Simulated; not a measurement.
# Monte Carlo for the magnet CdCr₂S₄

CdCr₂S₄, cubic, space group Fd3̄m (No. 227), a = 10.217 Å. Exchange couplings were computed with PBEsol+U (a plane-wave cutoff of 420 eV and 6 × 6 × 6 k-points), with U = 3.5 eV on Cr d, in the ferromagnetic state. A classical Heisenberg model with these couplings (pairs out to 7.2 Å, 864 spins in a periodic cell) was then sampled by Monte Carlo. The order parameter is 1 when all spins follow the pattern of the state that the couplings come from.

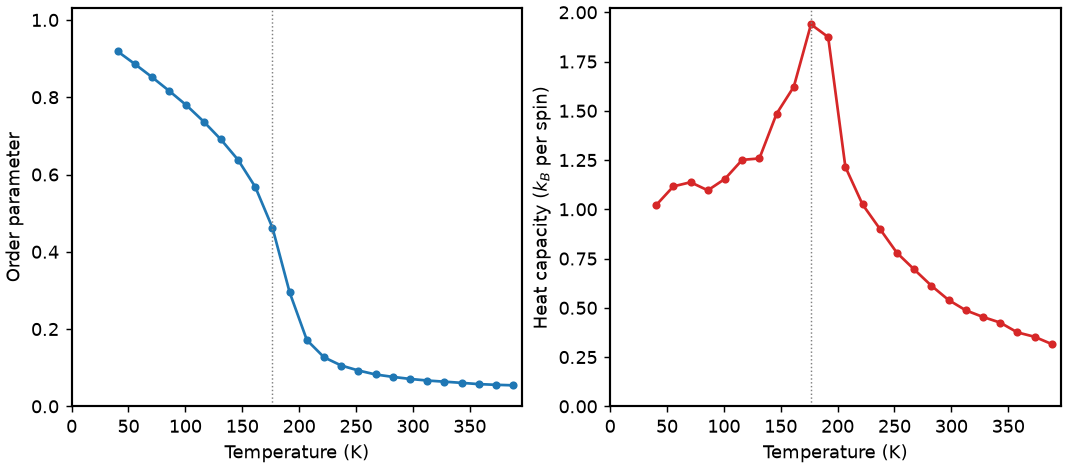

The heat capacity is highest at 177 K, and the order parameter falls through one half at 171 K. Mean-field theory with the same couplings gives 338 K, 91 % more: it leaves out fluctuations, and the small cell moves the peak down by a few per cent too. The heat capacity tends to about 1 k_B per spin at low temperature, as it must for classical spins; real, quantum spins freeze out and it goes to zero. The measured Curie temperature is about 85 K (arXiv:0907.5087); the peak computed here lies 108 % above it.

Cost of the run (SCF, exchange couplings and bands, from a saved state, PBEsol+U, spin-polarised, Cr2CdS4, 14 atoms, k-mesh 6×6×6, cutoff 420 eV): 18 min of wall time on 4 threads of Arm Neoverse V2, shared host. The earlier runs whose files it reads are not counted.
